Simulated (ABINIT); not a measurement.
# A GW chain in ABINIT: In2S3 (R-3c), part 2 of 3

How does a plane-wave GW calculation on In2S3 (R-3c) run from the first input to the gap?

ABINIT 10.8.3; PBEsol and many-body steps on it, plane waves. Known limits of the many-body steps: not at the basis limit; mesh may overstate the screening; no spin-orbit coupling; coarse k mesh.

So far. Step 2 (Ground state): The gap is indirect, with the least direct gap 0.22 eV higher.

### Step 3. Bands along the symmetry lines

Level of this step: DFT, PBEsol, plane waves, norm-conserving pseudopotentials (ABINIT).

Levels along a band path, at the cheap level, show where the edges lie and whether the meshes to come will hold them.

Contents of run.abi:

```
acell 3*1.0 Angstrom
rprim 
  3.280500000020 1.893997558088 5.856666666700
  -3.280500000020 1.893997558088 5.856666666700
  0.000000000000 -3.787995116177 5.856666666700
ntypat 2
znucl 49 16
natom 10
typat 1 1 1 1 2 2 2 2 2 2
xred 
  0.355000000000 0.355000000000 0.355000000000
  0.145000000000 0.145000000000 0.145000000000
  0.645000000000 0.645000000000 0.645000000000
  0.855000000000 0.855000000000 0.855000000000
  0.560000000000 0.940000000000 0.250000000000
  0.250000000000 0.560000000000 0.940000000000
  0.940000000000 0.250000000000 0.560000000000
  0.440000000000 0.060000000000 0.750000000000
  0.750000000000 0.440000000000 0.060000000000
  0.060000000000 0.750000000000 0.440000000000
pp_dirpath "pseudos"
pseudos "In.upf, S.upf"
ecut 33
iscf -2
irdden 1
kptopt 0
nkpt 24
kpt 
  0.00000000 0.00000000 0.00000000
  0.16666667 0.16666667 0.16666667
  0.33333333 0.33333333 0.33333333
  0.50000000 0.50000000 0.50000000
  0.58787062 0.41212938 0.50000000
  0.67574124 0.32425876 0.50000000
  0.76361186 0.23638814 0.50000000
  0.50000000 -0.23638814 0.23638814
  0.50000000 -0.15759209 0.15759209
  0.50000000 -0.07879605 0.07879605
  0.50000000 0.00000000 0.00000000
  0.33333333 0.00000000 0.00000000
  0.16666667 0.00000000 0.00000000
  0.00000000 0.00000000 0.00000000
  0.12273136 -0.12273136 0.00000000
  0.24546271 -0.24546271 0.00000000
  0.36819407 -0.36819407 0.00000000
  0.63180593 0.00000000 0.36819407
  0.58787062 0.00000000 0.41212938
  0.54393531 0.00000000 0.45606469
  0.50000000 0.00000000 0.50000000
  0.33333333 0.00000000 0.33333333
  0.16666667 0.00000000 0.16666667
  0.00000000 0.00000000 0.00000000
istwfk *1
nband 67
nbdbuf 2
tolwfr 1e-08
nstep 40
prtwf 0
prtvol 0
indata_prefix "in"
outdata_prefix "out"
tmpdata_prefix "tmp"
```

On the command line:

```bash
$ OMP_NUM_THREADS=1 mpirun -n 8 abinit run.abi > log
```

Numbers of over 12 decimals in the logs are rounded to 6 here.

Log:

```text
.Version 10.8.3 of ABINIT. v10.8.2 released Aug 2026.

 Symmetries : space group R-3 c (#167); Bravais hR (rhombohedral)
[... echo of the input left out ...]
== DATASET  1 ==================================================================
-   mpi_nproc: 8, omp_nthreads: 1 (-1 if OMP is not activated)

--- !DatasetInfo
iteration_state: {dtset: 1, }
dimensions: {natom: 10, nkpt: 24, mband: 67, nsppol: 1, nspinor: 1, nspden: 1, mpw: 13378, }
cutoff_energies: {ecut:  33.0, pawecutdg:  -1.0, }
electrons: {nelect:   1.20000000E+02, charge:   0.00000000E+00, occopt:   1.00000000E+00, tsmear:   1.00000000E-02, }

 Real(R)+Recip(G) space primitive vectors, cartesian coordinates (Bohr,Bohr^-1):
 R(1)=  6.1992466  3.5791367 11.0674960  G(1)=  0.0806550  0.0465662  0.0301182
 R(2)= -6.1992466  3.5791367 11.0674960  G(2)= -0.0806550  0.0465662  0.0301182
 R(3)=  0.0000000 -7.1582733 11.0674960  G(3)=  0.0000000 -0.0931323  0.0301182
 Unit cell volume ucvol=  1.4733903E+03 bohr^3
 Angles (23,13,12)=  5.61112126E+01  5.61112126E+01  5.61112126E+01 degrees

 getcut: wavevector=  0.0000  0.0000  0.0000  ngfft=  72  72  72
         ecut(hartree)=     33.000   => boxcut(ratio)=   2.11239

--- Pseudopotential description ------------------------------------------------
- In Generated using ONCVPSP code by D. R. Hamann
- 49.00000  21.00000  180301                  znucl, zion, pspdat
12 -116133 2 -1 1940                          pspcod,pspxc,lmax,lloc,mmax
     nproj     2     2     2
  pspatm : epsatm=   33.81349078
         --- l  ekb(1:nproj) -->
             0    8.412439   -0.554044
             1    2.468690   -1.179092
             2   -3.342873   -0.954507
 pspatm: atomic psp has been read  and splines computed

- S Generated using ONCVPSP code by D. R. Hamann
- 16.00000   6.00000  180301                  znucl, zion, pspdat
12 -116133 2 -1 1146                          pspcod,pspxc,lmax,lloc,mmax
     nproj     2     2     2
  pspatm : epsatm=    8.71840686
         --- l  ekb(1:nproj) -->
[...]
pspatm: atomic psp has been read  and splines computed

--------------------------------------------------------------------------------

================================================================================
 prteigrs : about to open file out_EIG
 Non-SCF case, kpt    1 (  0.00000  0.00000  0.00000), residuals and eigenvalues=
  4.96E-09  6.13E-09  4.38E-09  3.40E-09  7.69E-09  1.63E-09  5.61E-09  7.04E-09
  2.00E-09  5.17E-09  1.60E-09  5.02E-09  1.97E-09  6.83E-09  1.70E-09  7.40E-09
  5.35E-09  5.22E-09  2.13E-09  2.59E-09  7.22E-09  7.37E-09  5.40E-09  7.41E-09
[...]
-4.0324E+00 -4.0323E+00 -4.0323E+00 -4.0323E+00 -2.5082E+00 -2.5082E+00
 -2.5082E+00 -2.5082E+00 -2.5078E+00 -2.5078E+00 -2.5078E+00 -2.5078E+00
 -2.5077E+00 -2.5077E+00 -2.5077E+00 -2.5077E+00 -3.4647E-01 -3.4647E-01
[...]
3.6926E-01
[...]
1.5636E-01  1.6239E-01  1.6239E-01  1.6292E-01  1.6660E-01  1.6660E-01
  1.9223E-01  2.5720E-01  2.8985E-01  3.5348E-01  3.5348E-01  3.6740E-01
  3.6926E-01

--- !ResultsGS
iteration_state: {dtset: 1, }
comment   : Summary of ground state results
lattice_vectors:
- [  6.1992466,   3.5791367,  11.0674960, ]
- [ -6.1992466,   3.5791367,  11.0674960, ]
- [  0.0000000,  -7.1582733,  11.0674960, ]
lattice_lengths: [  13.18068,   13.18068,   13.18068, ]
lattice_angles: [ 56.111,  56.111,  56.111, ] # degrees, (23, 13, 12)
lattice_volume:   1.4733903E+03
convergence: {deltae:  0.000E+00, res2:  0.000E+00, residm:  9.983E-09, diffor:  0.000E+00, }
etotal    :  -8.63433535E+02
entropy   :   0.00000000E+00
fermie    :   1.74541601E-01
cartesian_stress_tensor: null
pressure_GPa: null
xred      :
- [  3.5500E-01,   3.5500E-01,   3.5500E-01, In]
- [  1.4500E-01,   1.4500E-01,   1.4500E-01, In]
- [  6.4500E-01,   6.4500E-01,   6.4500E-01, In]
- [  8.5500E-01,   8.5500E-01,   8.5500E-01, In]
- [  5.6000E-01,   9.4000E-01,   2.5000E-01,  S]
- [  2.5000E-01,   5.6000E-01,   9.4000E-01,  S]
- [  9.4000E-01,   2.5000E-01,   5.6000E-01,  S]
- [  4.4000E-01,   6.0000E-02,   7.5000E-01,  S]
- [  7.5000E-01,   4.4000E-01,   6.0000E-02,  S]
- [  6.0000E-02,   7.5000E-01,   4.4000E-01,  S]
cartesian_forces: null
force_length_stats: {min: null, max: null, mean: null, }

 Integrated electronic density in atomic spheres:
 ------------------------------------------------
 Atom  Sphere_radius  Integrated_density
[...]
================================================================================

 ----iterations are completed or convergence reached----

 Mean square residual over all n,k,spin=   49.603E-10; max=  99.825E-10
 reduced coordinates (array xred) for   10 atoms
[...]
cartesian coordinates (angstrom) at end:
    1      0.000000    -3.6e-13     6.237350
    2     -0.000000    -1.5e-13     2.547650
    3      0.000000    -6.5e-13    11.332650
[...]
9      1.016955     2.026577     7.320833
   10     -2.263545    -0.132580     7.320833
 length scales=  1.889726125908  1.889726125908  1.889726125908 bohr
              =  1.000000000000  1.000000000000  1.000000000000 angstroms
 prteigrs : about to open file out_EIG
 Eigenvalues (hartree) for nkpt=  24  k points:
 kpt#   1, nband= 67, wtk=  1.00000, kpt=  0.0000  0.0000  0.0000 (reduced coord)
[...]
kpt#   2, nband= 67, wtk=  1.00000, kpt=  0.1667  0.1667  0.1667 (reduced coord)
[...]
kpt#   3, nband= 67, wtk=  1.00000, kpt=  0.3333  0.3333  0.3333 (reduced coord)
[...]
kpt#  23, nband= 67, wtk=  1.00000, kpt=  0.1667  0.0000  0.1667 (reduced coord)
[...]
0.34793    0.35555    0.36518
 kpt#  24, nband= 67, wtk=  1.00000, kpt=  0.0000  0.0000  0.0000 (reduced coord)
[...]
0.06267    0.06267    0.06772    0.13388    0.13388    0.15636    0.15636    0.16239
   0.16239    0.16292    0.16660    0.16660    0.19223    0.25720    0.28985    0.35348
   0.35348    0.36740    0.36926

== END DATASET(S) ==============================================================
================================================================================

 -outvars: echo values of variables after computation  --------
            nband          67
             nkpt          24
          spgroup         167
 [... the other variables as echoed above ...]

 Calculation completed.
```

Wall time 3.1 min (8 MPI ranks of Arm Neoverse N1, shared host); peak memory 1.1 GiB.

This step gave:

* gap: 0.4675 eV
* k of the valence top: 0.1227, -0.1227, 0
* k of the conduction bottom: 0, 0, 0
* least direct gap: 0.6974 eV

The gap is 0.467 eV, −0.014 eV from the run before at this level.

The electronic bands at the labelled points (eV, zero at the top of the highest filled band):

```tsv
point	band 57	band 58	band 59	band 60	band 61	band 62	band 63	band 64
Γ	-0.34	-0.33	-0.23	-0.23	0.47	2.24	3.12	4.86
T	-0.33	-0.33	-0.33	-0.33	2.03	2.03	3.50	3.50
H2	-0.60	-0.60	-0.36	-0.36	2.42	2.42	3.08	3.08
jump to H0	-0.60	-0.60	-0.36	-0.36	2.42	2.42	3.08	3.08
L	-0.96	-0.96	-0.15	-0.15	2.25	2.25	3.14	3.14
Γ	-0.34	-0.33	-0.23	-0.23	0.47	2.24	3.12	4.86
S0	-0.62	-0.51	-0.48	-0.20	2.28	2.51	2.74	3.11
jump to S2	-0.62	-0.51	-0.48	-0.20	2.28	2.51	2.74	3.11
F	-0.92	-0.64	-0.21	-0.17	2.58	2.88	2.90	3.42
Γ	-0.34	-0.33	-0.23	-0.23	0.47	2.24	3.12	4.86
```

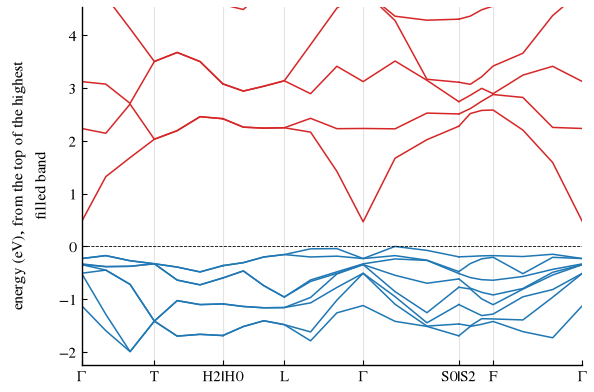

Electronic bands along the path; lines of filled and empty bands in two colours.

### Step 4. Empty states on the mesh, 2×2×2 mesh, 203 bands

The sums over transitions need many empty states on a uniform mesh; this step solves for them.

Contents of run.abi:

```
acell 3*1.0 Angstrom
rprim 
  3.280500000020 1.893997558088 5.856666666700
  -3.280500000020 1.893997558088 5.856666666700
  0.000000000000 -3.787995116177 5.856666666700
ntypat 2
znucl 49 16
natom 10
typat 1 1 1 1 2 2 2 2 2 2
xred 
  0.355000000000 0.355000000000 0.355000000000
  0.145000000000 0.145000000000 0.145000000000
  0.645000000000 0.645000000000 0.645000000000
  0.855000000000 0.855000000000 0.855000000000
  0.560000000000 0.940000000000 0.250000000000
  0.250000000000 0.560000000000 0.940000000000
  0.940000000000 0.250000000000 0.560000000000
  0.440000000000 0.060000000000 0.750000000000
  0.750000000000 0.440000000000 0.060000000000
  0.060000000000 0.750000000000 0.440000000000
pp_dirpath "pseudos"
pseudos "In.upf, S.upf"
ecut 33
ngkpt 2 2 2
nshiftk 1
shiftk 0 0 0
kptopt 1
chksymbreak 0
iscf -2
irdden 1
istwfk *1
nband 203
nbdbuf 18
tolwfr 1e-09
nstep 60
prtvol 0
indata_prefix "in"
outdata_prefix "out"
tmpdata_prefix "tmp"
```

On the command line:

```bash
$ OMP_NUM_THREADS=2 mpirun -n 4 abinit run.abi > log
```

Log:

```text
.Version 10.8.3 of ABINIT. v10.8.2 released Aug 2026.

 Symmetries : space group R-3 c (#167); Bravais hR (rhombohedral)
[... echo of the input left out ...]
== DATASET  1 ==================================================================
-   mpi_nproc: 4, omp_nthreads: 2 (-1 if OMP is not activated)

--- !DatasetInfo
iteration_state: {dtset: 1, }
dimensions: {natom: 10, nkpt: 4, mband: 203, nsppol: 1, nspinor: 1, nspden: 1, mpw: 13350, }
cutoff_energies: {ecut:  33.0, pawecutdg:  -1.0, }
electrons: {nelect:   1.20000000E+02, charge:   0.00000000E+00, occopt:   1.00000000E+00, tsmear:   1.00000000E-02, }

 Real(R)+Recip(G) space primitive vectors, cartesian coordinates (Bohr,Bohr^-1):
 R(1)=  6.1992466  3.5791367 11.0674960  G(1)=  0.0806550  0.0465662  0.0301182
 R(2)= -6.1992466  3.5791367 11.0674960  G(2)= -0.0806550  0.0465662  0.0301182
 R(3)=  0.0000000 -7.1582733 11.0674960  G(3)=  0.0000000 -0.0931323  0.0301182
 Unit cell volume ucvol=  1.4733903E+03 bohr^3
 Angles (23,13,12)=  5.61112126E+01  5.61112126E+01  5.61112126E+01 degrees

 getcut: wavevector=  0.0000  0.0000  0.0000  ngfft=  72  72  72
         ecut(hartree)=     33.000   => boxcut(ratio)=   2.11239

--- Pseudopotential description ------------------------------------------------
- In Generated using ONCVPSP code by D. R. Hamann
- 49.00000  21.00000  180301                  znucl, zion, pspdat
12 -116133 2 -1 1940                          pspcod,pspxc,lmax,lloc,mmax
     nproj     2     2     2
  pspatm : epsatm=   33.81349078
         --- l  ekb(1:nproj) -->
             0    8.412439   -0.554044
             1    2.468690   -1.179092
             2   -3.342873   -0.954507
 pspatm: atomic psp has been read  and splines computed

- S Generated using ONCVPSP code by D. R. Hamann
- 16.00000   6.00000  180301                  znucl, zion, pspdat
12 -116133 2 -1 1146                          pspcod,pspxc,lmax,lloc,mmax
     nproj     2     2     2
  pspatm : epsatm=    8.71840686
         --- l  ekb(1:nproj) -->
[...]
pspatm: atomic psp has been read  and splines computed

--------------------------------------------------------------------------------

================================================================================
 prteigrs : about to open file out_EIG
 Non-SCF case, kpt    1 (  0.00000  0.00000  0.00000), residuals and eigenvalues=
  3.69E-10  4.23E-10  4.98E-10  4.25E-10  5.98E-10  5.11E-10  8.15E-10  5.85E-10
  2.15E-10  6.01E-10  1.92E-10  6.67E-10  4.66E-10  9.56E-10  1.82E-10  8.84E-10
  4.26E-10  5.02E-10  2.77E-10  5.77E-10  1.37E-10  3.24E-10  2.03E-10  3.12E-10
[...]
-4.0324E+00 -4.0323E+00 -4.0323E+00 -4.0323E+00 -2.5082E+00 -2.5082E+00
 -2.5082E+00 -2.5082E+00 -2.5078E+00 -2.5078E+00 -2.5078E+00 -2.5078E+00
 -2.5077E+00 -2.5077E+00 -2.5077E+00 -2.5077E+00 -3.4647E-01 -3.4647E-01
[...]
1.4380E+00  1.4459E+00  1.4634E+00  1.4638E+00  1.4638E+00  1.4659E+00
  1.4786E+00  1.4786E+00  1.4940E+00  1.4994E+00  1.4994E+00  1.5136E+00
  1.5139E+00  1.5141E+00  1.5283E+00  1.5303E+00  1.5439E+00
 prteigrs : prtvol=0 or 1, do not print more k-points.

--- !ResultsGS
iteration_state: {dtset: 1, }
comment   : Summary of ground state results
lattice_vectors:
- [  6.1992466,   3.5791367,  11.0674960, ]
- [ -6.1992466,   3.5791367,  11.0674960, ]
- [  0.0000000,  -7.1582733,  11.0674960, ]
lattice_lengths: [  13.18068,   13.18068,   13.18068, ]
lattice_angles: [ 56.111,  56.111,  56.111, ] # degrees, (23, 13, 12)
lattice_volume:   1.4733903E+03
convergence: {deltae:  0.000E+00, res2:  0.000E+00, residm:  9.964E-10, diffor:  0.000E+00, }
etotal    :  -8.63433535E+02
entropy   :   0.00000000E+00
fermie    :   1.74541601E-01
cartesian_stress_tensor: null
pressure_GPa: null
xred      :
- [  3.5500E-01,   3.5500E-01,   3.5500E-01, In]
- [  1.4500E-01,   1.4500E-01,   1.4500E-01, In]
- [  6.4500E-01,   6.4500E-01,   6.4500E-01, In]
- [  8.5500E-01,   8.5500E-01,   8.5500E-01, In]
- [  5.6000E-01,   9.4000E-01,   2.5000E-01,  S]
- [  2.5000E-01,   5.6000E-01,   9.4000E-01,  S]
- [  9.4000E-01,   2.5000E-01,   5.6000E-01,  S]
- [  4.4000E-01,   6.0000E-02,   7.5000E-01,  S]
- [  7.5000E-01,   4.4000E-01,   6.0000E-02,  S]
- [  6.0000E-02,   7.5000E-01,   4.4000E-01,  S]
cartesian_forces: null
force_length_stats: {min: null, max: null, mean: null, }

 Integrated electronic density in atomic spheres:
 ------------------------------------------------
 Atom  Sphere_radius  Integrated_density
[...]
================================================================================

 ----iterations are completed or convergence reached----

 Mean square residual over all n,k,spin=   44.369E-11; max=  99.642E-11
 reduced coordinates (array xred) for   10 atoms
[...]
0.060000000000      0.750000000000      0.440000000000

 cartesian coordinates (angstrom) at end:
    1      0.000000    -3.6e-13     6.237350
    2     -0.000000    -1.5e-13     2.547650
    3      0.000000    -6.5e-13    11.332650
[...]
9      1.016955     2.026577     7.320833
   10     -2.263545    -0.132580     7.320833
 length scales=  1.889726125908  1.889726125908  1.889726125908 bohr
              =  1.000000000000  1.000000000000  1.000000000000 angstroms
 prteigrs : about to open file out_EIG
 Eigenvalues (hartree) for nkpt=   4  k points:
 kpt#   1, nband=203, wtk=  0.12500, kpt=  0.0000  0.0000  0.0000 (reduced coord)
[...]
1.40949    1.43801    1.43801    1.44589    1.46342    1.46377    1.46377    1.46592
   1.47861    1.47861    1.49395    1.49940    1.49941    1.51363    1.51388    1.51414
   1.52832    1.53033    1.54386
 prteigrs : prtvol=0 or 1, do not print more k-points.

== END DATASET(S) ==============================================================
================================================================================

 -outvars: echo values of variables after computation  --------
            nband         203
             nkpt           4
          spgroup         167
 [... the other variables as echoed above ...]

 Calculation completed.
```

Elapsed: 3.1 min, on 4 MPI ranks; peak memory 0.59 GiB.

Numbers from this step:

```
gap                                                           : 0.6218 eV
k of the valence top                                          : 0.5, 0, 0
k of the conduction bottom                                    : 0, 0, 0
least direct gap                                              : 0.6974 eV
k points computed                                             : 4
lowest point of the top converged band, above the valence top : 33.75 eV
```

On this mesh the gap is 0.622 eV. The earlier step found 0.481 eV, so this mesh misses an edge.

### Step 5. Screening, 2×2×2 mesh, 185 bands, screening to 87.1 eV

The RPA dielectric matrix is built and inverted for each q.

This step: RPA screening on PBEsol, plane waves, norm-conserving pseudopotentials.

Edit run.abi of step 4 so:

```diff
@@ -28,10 +28,11 @@
 chksymbreak 0
-iscf -2
-irdden 1
 istwfk *1
-nband 203
-nbdbuf 18
-tolwfr 1e-09
-nstep 60
-prtvol 0
+occopt 1
+irdwfk 1
+optdriver 3
+nband 185
+ecuteps 3.2
+inclvkb 2
+awtr 1
+symchi 1
 indata_prefix "in"
```

On the command line:

```bash
$ OMP_NUM_THREADS=1 mpirun -n 8 abinit run.abi > log
```

Log:

```text
.Version 10.8.3 of ABINIT. v10.8.2 released Aug 2026.

 Symmetries : space group R-3 c (#167); Bravais hR (rhombohedral)
[... echo of the input left out ...]
== DATASET  1 ==================================================================
-   mpi_nproc: 8, omp_nthreads: 1 (-1 if OMP is not activated)

--- !DatasetInfo
iteration_state: {dtset: 1, }
dimensions: {natom: 10, nkpt: 4, mband: 185, nsppol: 1, nspinor: 1, nspden: 1, mpw: 13350, }
cutoff_energies: {ecut:  33.0, pawecutdg:  -1.0, }
electrons: {nelect:   1.20000000E+02, charge:   0.00000000E+00, occopt:   1.00000000E+00, tsmear:   1.00000000E-02, }

 SCREENING: Calculation of the susceptibility and dielectric matrices

 Based on a program developped by R.W. Godby, V. Olevano, G. Onida, and L. Reining.
 Incorporated in ABINIT by V. Olevano, G.-M. Rignanese, and M. Torrent.
.Using double precision arithmetic ; gwpc =  8

[... cell and pseudopotentials left out ...]
--------------------------------------------------------------------------------

 ==== K-mesh for the wavefunctions ====
 Number of points in the irreducible wedge :     4
[... list of points left out ...]
 Together with 12 symmetry operations and time-reversal symmetry
 yields     8 points in the full Brillouin Zone.

 ==== Q-mesh for the screening function ====
 Number of points in the irreducible wedge :     4
[... list of points left out ...]
 Together with 12 symmetry operations and time-reversal symmetry
 yields     8 points in the full Brillouin Zone.

 setmesh: FFT mesh size selected  =    48x   48x   48
          total number of points  =       110592

 vcoul_init : cutoff-mode = AUXILIARY_FUNCTION
 q-points for optical limit:   1
     1)      0.000010    0.000020    0.000030

- screening: taking advantage of time-reversal symmetry
- Maximum band index for partially occupied states nbvw = 60
- Remaining bands to be divided among processors   nbcw = 125
- Number of bands treated by each node ~15

 Number of electrons calculated from density =  120.0000; Expected =  120.0000
 average of density, n =  0.081445
 r_s =    1.4311
 omega_plasma =   27.5288 [eV]

 calculating chi0 at frequencies [eV] :
  1    0.000000E+00    0.000000E+00
  2    0.000000E+00    2.752880E+01

--------------------------------------------------------------------------------
  q-point number  1        q = ( 0.000000, 0.000000, 0.000000) [r.l.u.]
--------------------------------------------------------------------------------
[... chi0 elements left out ...]
 For q-point:  0.000010 0.000020 0.000030
  dielectric constant =  41.3187
  dielectric constant without local fields =  43.5633

  Average fulfillment of the sum rule on Im[epsilon] for q-point    1 :     38.35  [%]
[... wings left out ...]
  q-point number  2        q = ( 0.500000, 0.000000, 0.000000) [r.l.u.]
--------------------------------------------------------------------------------
[... chi0 elements left out ...]
  Average fulfillment of the sum rule on Im[epsilon] for q-point    2 :     42.15  [%]

 [... 2 further q-points ...]
```

The job ended after 4 min (8 MPI ranks; peak memory 6.4 GiB; 32 min of CPU time).

This step gave:

```yaml
eps_infinity_with_local_fields_on_this_mesh_along_the_program_s_q_direction: 41.32
the_same_without_local_fields: 43.56
plasma_frequency: 27.53 eV
plane_waves_in_the_screening_matrix: 405
```

Local fields lower ε∞ by 5 %. On a Γ-centred mesh this coarse the value itself is usually too large, while a short band sum pulls it down.

(Part 2 of 3 ends here.)

[Paths, hosts, dates, memory and timing lines, banners, echoed tables and standing remarks are left out of the program output.]

[Logs are printed without paths, hosts, clocks, repeated set-up lines and the standing remarks that a program may print on its own settings, such as how far it seeks lower states.]

[Runs of the session that timed out or met a known fault of the program may be left out.]

[Hosts, paths, dates, database ids (printed as entryN), source tags and the programs' standing remarks are cut or masked in the printed files.]

[G0W0 gaps are taken among the corrected bands and points alone; a level outside them can change the order at an edge.]

[Where the unnamed code stands beside ABINIT at settings called matched, ABINIT's density can come from a denser mesh and the files from another edition; pairs whose starting gaps differed by over 0.03 eV were left out, so agreement reads better than it is.]
